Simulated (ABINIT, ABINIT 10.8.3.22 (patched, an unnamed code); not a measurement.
**Quasiparticle gap of TlBr (Pm-3m) in ABINIT**

Wanted: ground state, empty states, screening and self-energy for TlBr (Pm-3m).

Method: PBE and many-body steps on it, plane waves, in ABINIT 10.8.3.22 (patched build).

**1. Set-up**

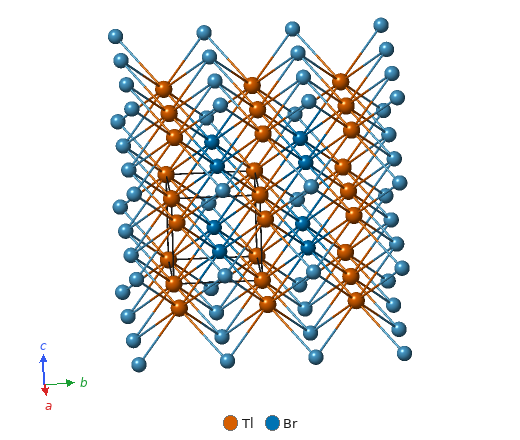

The starting structure, seen slightly off an axis (thallium orange, bromine blue). 2×2×2 cells are drawn. Some periodic images of atoms are drawn too.

The cell and positions come from the Crystallography Open Database and are kept as given unless a step says otherwise. Spin-orbit coupling is left out unless a step names it.

**2. Ground state**

This step: ABINIT 10.8.3.22 (patched build); DFT, PBE, plane waves, norm-conserving pseudopotentials.

The ground-state density comes first.

run.abi reads:

```
acell 3*1.0 Angstrom
rprim 
  3.980000000000 0.000000000000 0.000000000000
  0.000000000000 3.980000000000 0.000000000000
  0.000000000000 0.000000000000 3.980000000000
ntypat 2
znucl 81 35
natom 2
typat 1 2
xred 
  0.000000000000 0.000000000000 0.000000000000
  0.500000000000 0.500000000000 0.500000000000
pp_dirpath "pseudos"
pseudos "Tl.upf, Br.upf"
ecut 27
ngkpt 6 6 6
nshiftk 1
shiftk 0 0 0
kptopt 1
chksymbreak 0
nband 15
occopt 1
tolvrs 1e-10
nstep 60
prtwf 0
optforces 0
optstress 0
indata_prefix "in"
outdata_prefix "out"
tmpdata_prefix "tmp"
```

On the command line:

```sh
abinit run.abi > log
```

Numbers of over 12 decimals in the logs are rounded to 6 here.

The program printed:

```text
.Version 10.8.3.22 of ABINIT. v10.8.2 released Aug 2026.

 Symmetries : space group Pm -3 m (#221); Bravais cP (primitive cubic)
================================================================================
 Values of the parameters that define the memory need of the present run
     intxc =       0    ionmov =       0      iscf =       7    lmnmax =       6
     lnmax =       6     mgfft =      36  mpssoang =       3    mqgrid =    3001
     natom =       2  nloc_mem =       1    nspden =       1   nspinor =       1
    nsppol =       1      nsym =      48    n1xccc =    2501    ntypat =       2
    occopt =       1   xclevel =       2
-    mband =          15        mffmem =           1         mkmem =          20
       mpw =        2884          nfft =       46656          nkpt =          20
================================================================================
  Rough estimation (10% accuracy) of disk space for files :
================================================================================

--------------------------------------------------------------------------------
------------- Echo of variables that govern the present computation ------------
--------------------------------------------------------------------------------
 -outvars: echo values of preprocessed input variables --------
            acell      1.8897261259E+00  1.8897261259E+00  1.8897261259E+00 Bohr

      chksymbreak           0
             ecut      2.70000000E+01 Hartree
-          fftalg         112

              ixc     -101130
              kpt      0.00000000E+00  0.00000000E+00  0.00000000E+00
                       1.66666667E-01  0.00000000E+00  0.00000000E+00
                       3.33333333E-01  0.00000000E+00  0.00000000E+00
                       5.00000000E-01  0.00000000E+00  0.00000000E+00
                       1.66666667E-01  1.66666667E-01  0.00000000E+00
                       3.33333333E-01  1.66666667E-01  0.00000000E+00
                       5.00000000E-01  1.66666667E-01  0.00000000E+00
                       3.33333333E-01  3.33333333E-01  0.00000000E+00
                       5.00000000E-01  3.33333333E-01  0.00000000E+00
   [... 9 further rows ...]
                       5.00000000E-01  5.00000000E-01  3.33333333E-01
                       5.00000000E-01  5.00000000E-01  5.00000000E-01
         kptrlatt        6    0    0      0    6    0      0    0    6
          kptrlen      4.51266599E+01
P           mkmem          20
            natom           2
            nband          15
            ngfft          36      36      36
             nkpt          20
            nstep          60
             nsym          48
           ntypat           2
              occ      2.000000  2.000000  2.000000  2.000000  2.000000  2.000000
                       2.000000  2.000000  2.000000  2.000000  0.000000  0.000000
[...]
optforces           0
        optstress           0
            prtwf           0
            rprim      3.9800000000E+00  0.0000000000E+00  0.0000000000E+00
[...]
spgroup         221

           tolvrs      1.00000000E-10

             xred      0.0000000000E+00  0.0000000000E+00  0.0000000000E+00
[...]
znucl       81.00000   35.00000

================================================================================

 chkinp: Checking input parameters for consistency.

================================================================================
== DATASET  1 ==================================================================
-   mpi_nproc: 1, omp_nthreads: -1 (-1 if OMP is not activated)

--- !DatasetInfo
iteration_state: {dtset: 1, }
dimensions: {natom: 2, nkpt: 20, mband: 15, nsppol: 1, nspinor: 1, nspden: 1, mpw: 2884, }
cutoff_energies: {ecut:  27.0, pawecutdg:  -1.0, }
electrons: {nelect:   2.00000000E+01, charge:   0.00000000E+00, occopt:   1.00000000E+00, tsmear:   1.00000000E-02, }

 Real(R)+Recip(G) space primitive vectors, cartesian coordinates (Bohr,Bohr^-1):
 R(1)=  7.5211100  0.0000000  0.0000000  G(1)=  0.1329591  0.0000000  0.0000000
 R(2)=  0.0000000  7.5211100  0.0000000  G(2)=  0.0000000  0.1329591  0.0000000
 R(3)=  0.0000000  0.0000000  7.5211100  G(3)=  0.0000000  0.0000000  0.1329591
 Unit cell volume ucvol=  4.2544735E+02 bohr^3
 Angles (23,13,12)=  9.00000000E+01  9.00000000E+01  9.00000000E+01 degrees

 getcut: wavevector=  0.0000  0.0000  0.0000  ngfft=  36  36  36
         ecut(hartree)=     27.000   => boxcut(ratio)=   2.04632

--- Pseudopotential description ------------------------------------------------
- Tl Generated using ONCVPSP code by D. R. Hamann
- 81.00000  13.00000  171031                  znucl, zion, pspdat
12 -101130 2 -1 2032                          pspcod,pspxc,lmax,lloc,mmax
     nproj     2     2     2
  pspatm : epsatm=   37.39256818
         --- l  ekb(1:nproj) -->
[...]
pspatm: atomic psp has been read  and splines computed

- Br Generated using ONCVPSP code by D. R. Hamann
- 35.00000   7.00000  171031                  znucl, zion, pspdat
12 -101130 2 -1 1098                          pspcod,pspxc,lmax,lloc,mmax
     nproj     2     2     2
  pspatm : epsatm=   11.64859065
         --- l  ekb(1:nproj) -->
[...]
2    2.589748    0.385882
 pspatm: atomic psp has been read  and splines computed

   9.80823177E+02                                ecore*ucvol(ha*bohr**3)
--------------------------------------------------------------------------------

_setup2: Arith. and geom. avg. npw (full set) are    2849.171    2849.147

================================================================================

--- !BeginCycle
iteration_state: {dtset: 1, }
solver: {iscf: 7, nstep: 60, nline: 4, wfoptalg: 0, }
tolerances: {tolvrs: 1.00E-10, }

     iter   Etot(hartree)      deltaE(h)  residm     vres2
 ETOT  1  -76.456640798000    -7.646E+01 2.805E-01 7.378E+01
 ETOT  2  -76.598366884631    -1.417E-01 1.146E-02 8.675E+00
 ETOT  3  -76.601311766429    -2.945E-03 2.640E-03 2.864E-01
 ETOT  4  -76.601339898130    -2.813E-05 2.942E-03 2.818E-02
 ETOT  5  -76.601342932214    -3.034E-06 1.358E-03 1.153E-03
 ETOT  6  -76.601343338626    -4.064E-07 9.172E-04 7.535E-05
 ETOT  7  -76.601343353383    -1.476E-08 3.044E-04 6.304E-07
 ETOT  8  -76.601343353504    -1.209E-10 1.802E-04 2.865E-08
 ETOT  9  -76.601343353511    -7.134E-12 9.816E-05 3.040E-10
 ETOT 10  -76.601343353511     2.558E-13 7.309E-05 1.803E-12

 At SCF step   10       vres2   =  1.80E-12 < tolvrs=  1.00E-10 =>converged.

--- !ResultsGS
iteration_state: {dtset: 1, }
comment   : Summary of ground state results
lattice_vectors:
- [  7.5211100,   0.0000000,   0.0000000, ]
- [  0.0000000,   7.5211100,   0.0000000, ]
- [  0.0000000,   0.0000000,   7.5211100, ]
lattice_lengths: [   7.52111,    7.52111,    7.52111, ]
lattice_angles: [ 90.000,  90.000,  90.000, ] # degrees, (23, 13, 12)
lattice_volume:   4.2544735E+02
convergence: {deltae:  2.558E-13, res2:  1.803E-12, residm:  7.309E-05, diffor:  0.000E+00, }
etotal    :  -7.66013434E+01
entropy   :   0.00000000E+00
fermie    :   8.04876558E-02
cartesian_stress_tensor: null
pressure_GPa: null
xred      :
- [  0.0000E+00,   0.0000E+00,   0.0000E+00, Tl]
- [  5.0000E-01,   5.0000E-01,   5.0000E-01, Br]
cartesian_forces: null
force_length_stats: {min: null, max: null, mean: null, }

 Integrated electronic density in atomic spheres:
 ------------------------------------------------
 Atom  Sphere_radius  Integrated_density
    1        2.00000          9.44860203
    2        2.00000          4.24963989
================================================================================

 ----iterations are completed or convergence reached----

 Mean square residual over all n,k,spin=   45.575E-08; max=  73.094E-06
 reduced coordinates (array xred) for    2 atoms
       0.000000000000      0.000000000000      0.000000000000
       0.500000000000      0.500000000000      0.500000000000
 rms dE/dt=  0.0000E+00; max dE/dt=  0.0000E+00; dE/dt below (all hartree)
    1       0.000000000000      0.000000000000      0.000000000000
    2       0.000000000000      0.000000000000      0.000000000000

 cartesian coordinates (angstrom) at end:
    1      0.000000     0.000000     0.000000
    2      1.990000     1.990000     1.990000
 length scales=  1.889726125908  1.889726125908  1.889726125908 bohr
              =  1.000000000000  1.000000000000  1.000000000000 angstroms
 prteigrs : about to open file out_EIG
 Fermi (or HOMO) energy (hartree) =   0.08049   Average Vxc (hartree)=  -0.33853
 Eigenvalues (hartree) for nkpt=  20  k points:
 kpt#   1, nband= 15, wtk=  0.00463, kpt=  0.0000  0.0000  0.0000 (reduced coord)
  -0.42420   -0.29061   -0.29061   -0.28411   -0.28411   -0.28411   -0.09038    0.03280
   0.03280    0.03280    0.33848    0.33848    0.34607    0.34607    0.34607
 prteigrs : prtvol=0 or 1, do not print more k-points.

--- !EnergyTerms
iteration_state     : {dtset: 1, }
comment             : Components of total free energy in Hartree
kinetic             :  3.58163120557547E+01
hartree             :  1.40299657605994E+01
xc                  : -2.43624494170998E+01
Ewald energy        : -5.08224982078209E+01
psp_core            :  2.30539263464795E+00
local_psp           : -4.51301396610093E+01
non_local_psp       : -8.43792651858310E+00
total_energy        : -7.66013433535110E+01
total_energy_eV     : -2.08442874095340E+03
band_energy         : -3.69832734949613E+00

== END DATASET(S) ==============================================================
================================================================================

 -outvars: echo values of variables after computation  --------
           etotal     -7.6601343354E+01
            nband          15
             nkpt          20
          spgroup         221
 [... the other variables as echoed above ...]

 Calculation completed.
```

Run time: 19 s. Hardware: 1 MPI rank of Arm Neoverse V2, shared host; peak memory 0.08 GiB.

This step gave:

| Quantity | Value |
| --- | --- |
| total energy | -2084.4287 eV |
| gap | 1.863 eV |
| k of the valence top | 0.5, 0, 0 |
| k of the conduction bottom | 0.5, 0, 0 |
| least direct gap | 1.863 eV |

The gap is direct, at (0.500, 0.000, 0.000).

**3. Bands along the symmetry lines**

The cheap functional maps the bands first; the places of the edges decide which points the dearer methods must see.

run.abi reads:

```
acell 3*1.0 Angstrom
rprim 
  3.980000000000 0.000000000000 0.000000000000
  0.000000000000 3.980000000000 0.000000000000
  0.000000000000 0.000000000000 3.980000000000
ntypat 2
znucl 81 35
natom 2
typat 1 2
xred 
  0.000000000000 0.000000000000 0.000000000000
  0.500000000000 0.500000000000 0.500000000000
pp_dirpath "pseudos"
pseudos "Tl.upf, Br.upf"
ecut 27
iscf -2
irdden 1
kptopt 0
nkpt 50
kpt 
  0.00000000 0.00000000 0.00000000
  0.00000000 0.06250000 0.00000000
  0.00000000 0.12500000 0.00000000
  0.00000000 0.18750000 0.00000000
  0.00000000 0.25000000 0.00000000
  0.00000000 0.31250000 0.00000000
  0.00000000 0.37500000 0.00000000
  0.00000000 0.43750000 0.00000000
  0.00000000 0.50000000 0.00000000
  0.06250000 0.50000000 0.00000000
  0.12500000 0.50000000 0.00000000
  0.18750000 0.50000000 0.00000000
  0.25000000 0.50000000 0.00000000
  0.31250000 0.50000000 0.00000000
  0.37500000 0.50000000 0.00000000
  0.43750000 0.50000000 0.00000000
  0.50000000 0.50000000 0.00000000
  0.43750000 0.43750000 0.00000000
  0.37500000 0.37500000 0.00000000
  0.31250000 0.31250000 0.00000000
  0.25000000 0.25000000 0.00000000
  0.18750000 0.18750000 0.00000000
  0.12500000 0.12500000 0.00000000
  0.06250000 0.06250000 0.00000000
  0.00000000 0.00000000 0.00000000
  0.06250000 0.06250000 0.06250000
  0.12500000 0.12500000 0.12500000
  0.18750000 0.18750000 0.18750000
  0.25000000 0.25000000 0.25000000
  0.31250000 0.31250000 0.31250000
  0.37500000 0.37500000 0.37500000
  0.43750000 0.43750000 0.43750000
  0.50000000 0.50000000 0.50000000
  0.43750000 0.50000000 0.43750000
  0.37500000 0.50000000 0.37500000
  0.31250000 0.50000000 0.31250000
  0.25000000 0.50000000 0.25000000
  0.18750000 0.50000000 0.18750000
  0.12500000 0.50000000 0.12500000
  0.06250000 0.50000000 0.06250000
  0.00000000 0.50000000 0.00000000
  0.50000000 0.50000000 0.50000000
  0.50000000 0.50000000 0.43750000
  0.50000000 0.50000000 0.37500000
  0.50000000 0.50000000 0.31250000
  0.50000000 0.50000000 0.25000000
  0.50000000 0.50000000 0.18750000
  0.50000000 0.50000000 0.12500000
  0.50000000 0.50000000 0.06250000
  0.50000000 0.50000000 0.00000000
istwfk *1
nband 17
nbdbuf 2
tolwfr 1e-08
nstep 40
prtwf 0
prtvol 0
indata_prefix "in"
outdata_prefix "out"
tmpdata_prefix "tmp"
```

On the command line:

```sh
abinit run.abi > log
```

The program printed:

```text
.Version 10.8.3.22 of ABINIT. v10.8.2 released Aug 2026.

 Symmetries : space group Pm -3 m (#221); Bravais cP (primitive cubic)
[... echo of the input left out ...]
== DATASET  1 ==================================================================
-   mpi_nproc: 1, omp_nthreads: -1 (-1 if OMP is not activated)

--- !DatasetInfo
iteration_state: {dtset: 1, }
dimensions: {natom: 2, nkpt: 50, mband: 17, nsppol: 1, nspinor: 1, nspden: 1, mpw: 2897, }
cutoff_energies: {ecut:  27.0, pawecutdg:  -1.0, }
electrons: {nelect:   2.00000000E+01, charge:   0.00000000E+00, occopt:   1.00000000E+00, tsmear:   1.00000000E-02, }

 Real(R)+Recip(G) space primitive vectors, cartesian coordinates (Bohr,Bohr^-1):
 R(1)=  7.5211100  0.0000000  0.0000000  G(1)=  0.1329591  0.0000000  0.0000000
 R(2)=  0.0000000  7.5211100  0.0000000  G(2)=  0.0000000  0.1329591  0.0000000
 R(3)=  0.0000000  0.0000000  7.5211100  G(3)=  0.0000000  0.0000000  0.1329591
 Unit cell volume ucvol=  4.2544735E+02 bohr^3
 Angles (23,13,12)=  9.00000000E+01  9.00000000E+01  9.00000000E+01 degrees

 getcut: wavevector=  0.0000  0.0000  0.0000  ngfft=  36  36  36
         ecut(hartree)=     27.000   => boxcut(ratio)=   2.04632

--- Pseudopotential description ------------------------------------------------
- Tl Generated using ONCVPSP code by D. R. Hamann
- 81.00000  13.00000  171031                  znucl, zion, pspdat
12 -101130 2 -1 2032                          pspcod,pspxc,lmax,lloc,mmax
     nproj     2     2     2
  pspatm : epsatm=   37.39256818
         --- l  ekb(1:nproj) -->
             0    6.295440    0.907352
             1    4.391343    0.897014
             2   -2.699491   -0.589612
 pspatm: atomic psp has been read  and splines computed

- Br Generated using ONCVPSP code by D. R. Hamann
- 35.00000   7.00000  171031                  znucl, zion, pspdat
12 -101130 2 -1 1098                          pspcod,pspxc,lmax,lloc,mmax
     nproj     2     2     2
  pspatm : epsatm=   11.64859065
         --- l  ekb(1:nproj) -->
[...]
pspatm: atomic psp has been read  and splines computed

--------------------------------------------------------------------------------

================================================================================
 prteigrs : about to open file out_EIG
 Non-SCF case, kpt    1 (  0.00000  0.00000  0.00000), residuals and eigenvalues=
  9.14E-09  3.42E-09  5.90E-09  3.36E-09  2.97E-09  4.30E-09  8.05E-09  2.50E-09
  3.54E-09  9.97E-09  5.56E-09  7.96E-09  7.90E-09  6.10E-09  6.12E-09  1.12E-05
  1.97E-05
 -4.2420E-01 -2.9061E-01 -2.9061E-01 -2.8411E-01 -2.8411E-01 -2.8411E-01
 -9.0381E-02  3.2800E-02  3.2800E-02  3.2800E-02  3.3848E-01  3.3848E-01
  3.4607E-01  3.4607E-01  3.4607E-01  4.9017E-01  5.7558E-01
 Non-SCF case, kpt    2 (  0.00000  0.06250  0.00000), residuals and eigenvalues=
[...]
Non-SCF case, kpt    3 (  0.00000  0.12500  0.00000), residuals and eigenvalues=
[...]
1.91E-04
[...]
3.3807E-01  3.4212E-01  3.7835E-01  5.2263E-01  5.6828E-01
[...]
Non-SCF case, kpt   49 (  0.50000  0.50000  0.06250), residuals and eigenvalues=
[...]
3.3502E-01  3.6878E-01  4.7167E-01  4.7167E-01  4.7996E-01
 Non-SCF case, kpt   50 (  0.50000  0.50000  0.00000), residuals and eigenvalues=
[...]
-4.1135E-01 -2.8794E-01 -2.8570E-01 -2.8570E-01 -2.8426E-01 -2.8223E-01
 -5.7283E-02 -2.6986E-02 -2.6986E-02  5.4264E-02  2.5967E-01  2.5967E-01
  3.5189E-01  3.6351E-01  4.6056E-01  4.6717E-01  4.6717E-01

--- !ResultsGS
iteration_state: {dtset: 1, }
comment   : Summary of ground state results
lattice_vectors:
- [  7.5211100,   0.0000000,   0.0000000, ]
- [  0.0000000,   7.5211100,   0.0000000, ]
- [  0.0000000,   0.0000000,   7.5211100, ]
lattice_lengths: [   7.52111,    7.52111,    7.52111, ]
lattice_angles: [ 90.000,  90.000,  90.000, ] # degrees, (23, 13, 12)
lattice_volume:   4.2544735E+02
convergence: {deltae:  0.000E+00, res2:  0.000E+00, residm:  9.984E-09, diffor:  0.000E+00, }
etotal    :  -7.66013434E+01
entropy   :   0.00000000E+00
fermie    :   8.04876558E-02
cartesian_stress_tensor: null
pressure_GPa: null
xred      :
- [  0.0000E+00,   0.0000E+00,   0.0000E+00, Tl]
- [  5.0000E-01,   5.0000E-01,   5.0000E-01, Br]
cartesian_forces: null
force_length_stats: {min: null, max: null, mean: null, }

 Integrated electronic density in atomic spheres:
 ------------------------------------------------
 Atom  Sphere_radius  Integrated_density
[...]
================================================================================

 ----iterations are completed or convergence reached----

 Mean square residual over all n,k,spin=   54.704E-10; max=  99.840E-10
 reduced coordinates (array xred) for    2 atoms
       0.000000000000      0.000000000000      0.000000000000
       0.500000000000      0.500000000000      0.500000000000

 cartesian coordinates (angstrom) at end:
    1      0.000000     0.000000     0.000000
    2      1.990000     1.990000     1.990000
 length scales=  1.889726125908  1.889726125908  1.889726125908 bohr
              =  1.000000000000  1.000000000000  1.000000000000 angstroms
 prteigrs : about to open file out_EIG
 Eigenvalues (hartree) for nkpt=  50  k points:
 kpt#   1, nband= 17, wtk=  1.00000, kpt=  0.0000  0.0000  0.0000 (reduced coord)
[...]
kpt#   2, nband= 17, wtk=  1.00000, kpt=  0.0000  0.0625  0.0000 (reduced coord)
[...]
kpt#   3, nband= 17, wtk=  1.00000, kpt=  0.0000  0.1250  0.0000 (reduced coord)
[...]
kpt#  49, nband= 17, wtk=  1.00000, kpt=  0.5000  0.5000  0.0625 (reduced coord)
[...]
0.47996
 kpt#  50, nband= 17, wtk=  1.00000, kpt=  0.5000  0.5000  0.0000 (reduced coord)
  -0.41135   -0.28794   -0.28570   -0.28570   -0.28426   -0.28223   -0.05728   -0.02699
  -0.02699    0.05426    0.25967    0.25967    0.35189    0.36351    0.46056    0.46717
   0.46717

== END DATASET(S) ==============================================================
================================================================================

 -outvars: echo values of variables after computation  --------
            nband          17
             nkpt          50
          spgroup         221
 [... the other variables as echoed above ...]

 Calculation completed.
```

It took 25 s on 1 MPI rank; peak memory 0.09 GiB.

Numbers from this step:

```
gap                        : 1.863 eV
k of the valence top       : 0, 0.5, 0
k of the conduction bottom : 0, 0.5, 0
least direct gap           : 1.863 eV
```

The gap is 1.863 eV, as in the run before at this level.

The electronic bands at the labelled points (eV, zero at the top of the highest filled band):

| point | band 7 | band 8 | band 9 | band 10 | band 11 | band 12 | band 13 | band 14 |
| --- | --- | --- | --- | --- | --- | --- | --- | --- |
| Γ | -4.65 | -1.30 | -1.30 | -1.30 | 7.02 | 7.02 | 7.23 | 7.23 |
| X | -5.53 | -0.80 | -0.80 | 0.00 | 1.86 | 5.77 | 5.77 | 8.04 |
| M | -3.75 | -2.92 | -2.92 | -0.71 | 4.88 | 4.88 | 7.39 | 7.70 |
| Γ | -4.65 | -1.30 | -1.30 | -1.30 | 7.02 | 7.02 | 7.23 | 7.23 |
| R | -2.76 | -1.92 | -1.92 | -1.92 | 2.15 | 2.15 | 2.15 | 12.81 |
| X | -5.53 | -0.80 | -0.80 | 0.00 | 1.86 | 5.77 | 5.77 | 8.04 |
| jump to R | -2.76 | -1.92 | -1.92 | -1.92 | 2.15 | 2.15 | 2.15 | 12.81 |
| M | -3.75 | -2.92 | -2.92 | -0.71 | 4.88 | 4.88 | 7.39 | 7.70 |

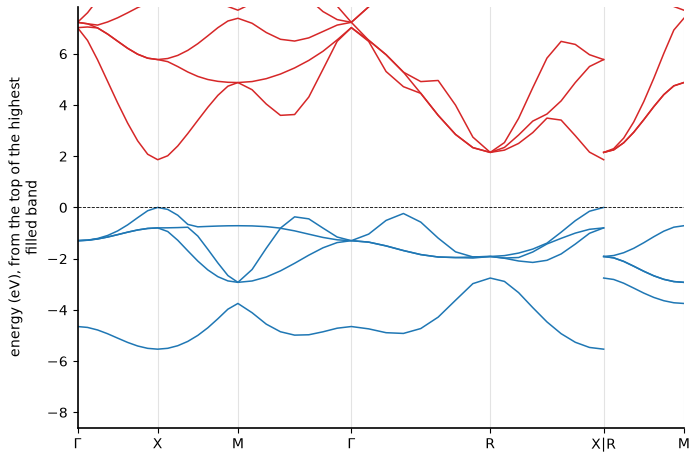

Electronic bands along the path; lines of filled and empty bands in two colours.

[end of part 1 of 2]

[Paths, hosts, dates, memory and timing lines, banners, echoed tables and standing remarks are left out of the program output.]

[Logs are printed without paths, hosts, clocks, repeated set-up lines and the standing remarks that a program may print on its own settings, such as how far it seeks lower states.]

[Runs of the session that timed out or met a known fault of the program may be left out.]

[Hosts, paths, dates, database ids (printed as entryN), source tags and the programs' standing remarks are cut or masked in the printed files.]

[G0W0 gaps are taken among the corrected bands and points alone; a level outside them can change the order at an edge.]

[Where the unnamed code stands beside ABINIT at settings called matched, ABINIT's density can come from a denser mesh and the files from another edition; pairs whose starting gaps differed by over 0.03 eV were left out, so agreement reads better than it is.]
